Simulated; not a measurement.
# MnPt3: antiphase boundaries

Aim: for MnPt3, find the energy of an antiphase boundary.

Method: DFT PBE, scalar-relativistic, plane waves, PAW.

1 further run of the same task is left out (set aside as unsound or not needed). Runs told in other sessions of the task aren't counted.

## 1. The system as given

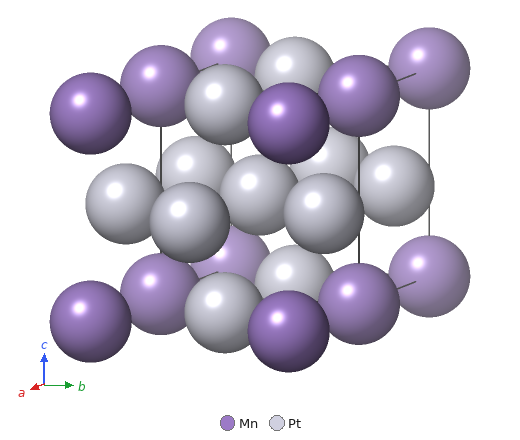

The starting structure, seen slightly off an axis (manganese light purple, platinum light grey). 2×1×1 cells are drawn. Atoms on the faces are drawn again on the opposite ones.

Structure file:

```xyz
4
Lattice="3.9267 0.0000 0.0000 0.0000 3.9267 0.0000 0.0000 0.0000 3.9267" Properties=species:S:1:pos:R:3 pbc="T T T"
Mn    0.0000    0.0000    0.0000
Pt    0.0000    1.9633    1.9633
Pt    1.9633    0.0000    1.9633
Pt    1.9633    1.9633    0.0000
```

It is the result of an earlier relaxation at this level (volume 15.14 Å³/atom; gap on the mesh: none (metal), site moments up to 3.8 μB).

## 2. The bulk in the plane's own cell

The same crystal, re-cut so that c stands normal to the (001) plane; its mesh matches that of the cells to come, so errors of the mesh cancel.

Input file input.yaml:

```yaml
crystal:
  lattice:
    - [3.9266814076, 0.0, 0.0]
    - [0.0, 3.9266814076, 0.0]
    - [0.0, 0.0, 3.9266814076]
  atoms:
    - { symbol: Mn, position: [0.0, 0.0, 0.0], spin: 4.18 }
    - { symbol: Pt, position: [0.0, 0.5, 0.5], spin: 0.16 }
    - { symbol: Pt, position: [0.5, 0.0, 0.5], spin: 0.16 }
    - { symbol: Pt, position: [0.5, 0.5, 0.0], spin: 0.16 }
basis:
  ecutwfc: 420
kpoints:
  mp_grid: { grid: [10, 10, 12] }
hamiltonian:
  xc: pbe
scf:
  occupations: { method: gaussian, width: 0.1 }
output:
  forces: true
  stress: true
  eigenvalues: true
  populations: true
magnetization:
  spin_polarized: true
```

Launch:

```console
dft run input.yaml --threads 4 --pin off --max-ram 11264MiB --backend cpu --events-out ev --progress --plain --runs-dir out
```

The program printed, shortened:

```text
Warning: crystal.symmetry: narrowed to the stabiliser of the k-point mesh — unitary ops 48 → 16; excluded 32 operations that carry a point of the 10×10×12 mesh (shift [0, 0, 0]) off the mesh (the run samples exactly the mesh kpoints.mp_grid names, as under crystal.symmetry.detect: false, [...]
Warning: RAYON_NUM_THREADS=4 ignored (pool sized by the plan → 4); use --threads N
[...]
Pseudopotentials: kind: paw
Pseudopotential: Mn, paw, valence charge 15, recommended cutoff 420 eV (normal), Mn.paw
Pseudopotential: Pt, paw, valence charge 18, recommended cutoff 420 eV (normal), Pt.paw
Functional definition: PBE
[...]
Crystal: 4 atoms, lattice volume = 60.545 Å³
Basis set: ecut = 420 eV, 1213 PW (Γ), exchange–correlation on 54×54×54 points (8 copies of the dense FFT grid, shifted against one another)
[...]
Free energy (F): -41469.274647 eV
[...]
E sigma→0 (E₀):  -41469.266035 eV
Entropy (-TS):   -0.017223 eV (-4.306 meV/atom)
Fermi energy:    20.874196 eV
[...]
--- Forces (eV/Å), atoms counted from 1 ---
  atom   1  Mn    -0.00000000    -0.00000000     0.00000000
  atom   2  Pt     0.00000000     0.00000000     0.00000000
  atom   3  Pt     0.00000000    -0.00000000     0.00000000
  atom   4  Pt     0.00000000     0.00000000     0.00000000
[...]
--- Stress (GPa, compression-positive) ---
        0.129274       0.000000       0.000000
        0.000000       0.129274       0.000000
        0.000000       0.000000       0.156923
  P = ⅓ Tr σ = 0.1385 GPa (1.385 kbar)
--- Band table (eV; the first three rows and the last of 294) ---
[...]
--- Löwdin populations: 4 sites ---
  site symbol       q [e]    m [muB]
     0     Mn     14.4423     3.9095
     1     Pt     17.9685     0.1481
     2     Pt     17.9685     0.1481
     3     Pt     17.9677     0.1490
  spilling = 0.009464 (of n_electrons = 69.000000)
```

It took 20 s on 4 threads of Arm Neoverse V1, shared host; peak memory 0.81 GiB.

## 3. The bulk in the plane's own cell

The same crystal, re-cut to the cell of the runs to come, so that errors of the mesh cancel.

Input file input.yaml:

```yaml
crystal:
  lattice:
    - [3.9266814076, 0.0, 0.0]
    - [0.0, 3.9266814076, 0.0]
    - [0.0, 0.0, 3.9266814076]
  atoms:
    - { symbol: Mn, position: [0.0, 0.0, 0.0], spin: 4.19 }
    - { symbol: Pt, position: [0.0, 0.5, 0.5], spin: 0.17 }
    - { symbol: Pt, position: [0.5, 0.0, 0.5], spin: 0.17 }
    - { symbol: Pt, position: [0.5, 0.5, 0.0], spin: 0.17 }
basis:
  ecutwfc: 420
kpoints:
  mp_grid: { grid: [16, 16, 24] }
hamiltonian:
  xc: pbe
scf:
  occupations: { method: gaussian, width: 0.1 }
output:
  forces: true
  stress: true
  eigenvalues: true
  populations: true
magnetization:
  spin_polarized: true
```

Launch:

```console
dft run input.yaml --threads 4 --pin off --max-ram 11264MiB --backend cpu --events-out ev --progress --plain --runs-dir out
```

The program printed, shortened:

```text
Warning: crystal.symmetry: narrowed to the stabiliser of the k-point mesh — unitary ops 48 → 16; excluded 32 operations that carry a point of the 16×16×24 mesh (shift [0, 0, 0]) off the mesh (the run samples exactly the mesh kpoints.mp_grid names, as under crystal.symmetry.detect: false, [...]
Warning: RAYON_NUM_THREADS=4 ignored (pool sized by the plan → 4); use --threads N
[...]
[... 3 set-up lines as earlier in the session ...]
[...]
  atom   2  Pt     0.00000000     0.00000000     0.00000000
  atom   3  Pt     0.00000000     0.00000000     0.00000000
  atom   4  Pt     0.00000000     0.00000000     0.00000000
[...]
--- Stress (GPa, compression-positive) ---
        0.047908       0.000000       0.000000
        0.000000       0.047908       0.000000
        0.000000       0.000000       0.077444
  P = ⅓ Tr σ = 0.0578 GPa (0.578 kbar)
--- Band table (eV; the first three rows and the last of 1170) ---
[...]
--- Löwdin populations: 4 sites ---
  site symbol       q [e]    m [muB]
     0     Mn     14.4449     3.9011
     1     Pt     17.9672     0.1418
     2     Pt     17.9672     0.1418
     3     Pt     17.9670     0.1418
  spilling = 0.009474 (of n_electrons = 69.000000)
```

Run time: 75 s. Hardware: 4 threads of Arm Neoverse V1, shared host; peak memory 2 GiB.

## 4. Building the (001) antiphase boundary, shift by [0.5, 0.5, 0] of the cube

The upper half of the cell takes the other sublattice, which makes two boundaries. Atoms and height relax; energies count from the bulk on a matched mesh, -10367.3165 eV an atom.

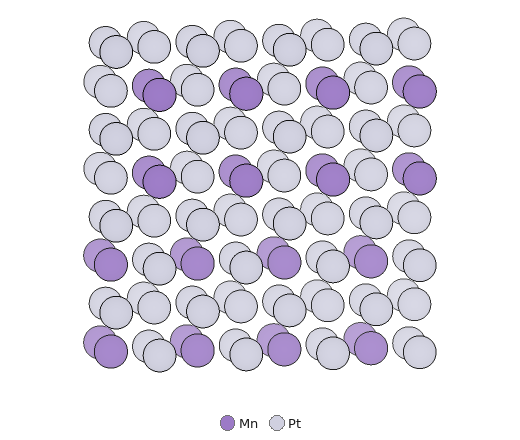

The starting cell, seen nearly along the a axis (manganese light purple, platinum light grey). 2×4×1 cells are drawn, without the box.

## 5. The relaxation run

Input file input.yaml:

```yaml
crystal:
  lattice:
    - [3.9266814076, 0.0, 0.0]
    - [0.0, 3.9266814076, 0.0]
    - [0.0, 0.0, 15.7067256304]
  atoms:
    - { symbol: Mn, position: [0.0, 0.0, 0.0], spin: 4.18 }
    - { symbol: Pt, position: [0.0, 0.5, 0.125], spin: 0.16 }
    - { symbol: Pt, position: [0.5, 0.0, 0.125], spin: 0.16 }
    - { symbol: Pt, position: [0.5, 0.5, 0.0], spin: 0.16 }
    - { symbol: Mn, position: [0.0, 0.0, 0.25], spin: 4.18 }
    - { symbol: Pt, position: [0.0, 0.5, 0.375], spin: 0.16 }
    - { symbol: Pt, position: [0.5, 0.0, 0.375], spin: 0.16 }
    - { symbol: Pt, position: [0.5, 0.5, 0.25], spin: 0.16 }
    - { symbol: Pt, position: [0.0, 0.0, 0.5], spin: 0.16 }
    - { symbol: Pt, position: [0.0, 0.5, 0.625], spin: 0.16 }
    - { symbol: Pt, position: [0.5, 0.0, 0.625], spin: 0.16 }
    - { symbol: Mn, position: [0.5, 0.5, 0.5], spin: 4.18 }
    - { symbol: Pt, position: [0.0, 0.0, 0.75], spin: 0.16 }
    - { symbol: Pt, position: [0.0, 0.5, 0.875], spin: 0.16 }
    - { symbol: Pt, position: [0.5, 0.0, 0.875], spin: 0.16 }
    - { symbol: Mn, position: [0.5, 0.5, 0.75], spin: 4.18 }
basis:
  ecutwfc: 420
kpoints:
  mp_grid: { grid: [10, 10, 3] }
hamiltonian:
  xc: pbe
scf:
  occupations: { method: gaussian, width: 0.1 }
  lower_state_search: "off"
output:
  forces: true
  stress: true
  eigenvalues: true
  populations: true
  write_density: true
  write_potential: true
  elf: true
  volumetric_format: npy
magnetization:
  spin_polarized: true
relax:
  adjacent_minimum: "off"
  f_tol: 0.02
  max_steps: 45
  cell: { fix: [a, b, alpha, beta, gamma], stress_tol: 0.1 }
```

Launch:

```console
dft run input.yaml --threads 4 --pin off --max-ram 11264MiB --backend cpu --events-out ev --progress --plain --runs-dir out
```

The program printed, shortened:

```text
Warning: RAYON_NUM_THREADS=4 ignored (pool sized by the plan → 4); use --threads N
[...]
[... 4 set-up lines as earlier in the session ...]
[...]
Crystal: 16 atoms, lattice volume = 242.179 Å³
[...]
relax step   4: F+E_penalty+E_count = -165876.49601430 eV  Δ(F+E_penalty+E_count) = -2.813e-3 eV  max|allowed force component| = 4.749e-3 eV/Å  Δτ_max = 0.0124 Å  P = +0.257 GPa  Ω = 242.606 Å³  energy of the carried Pulay correction = -2.073e-4 eV  fix = [a, b, alpha, beta, gamma]  [...]
relax step   5: F+E_penalty+E_count = -165876.49622340 eV  Δ(F+E_penalty+E_count) = -2.091e-4 eV  max|allowed force component| = 4.462e-3 eV/Å  Δτ_max = 0.0000 Å  P = +0.257 GPa  Ω = 242.606 Å³  fix = [a, b, alpha, beta, gamma]  reactions: a +0.381, b +0.381 GPa  stress off target by [...]
```

(Continued in part 2 of 3.)
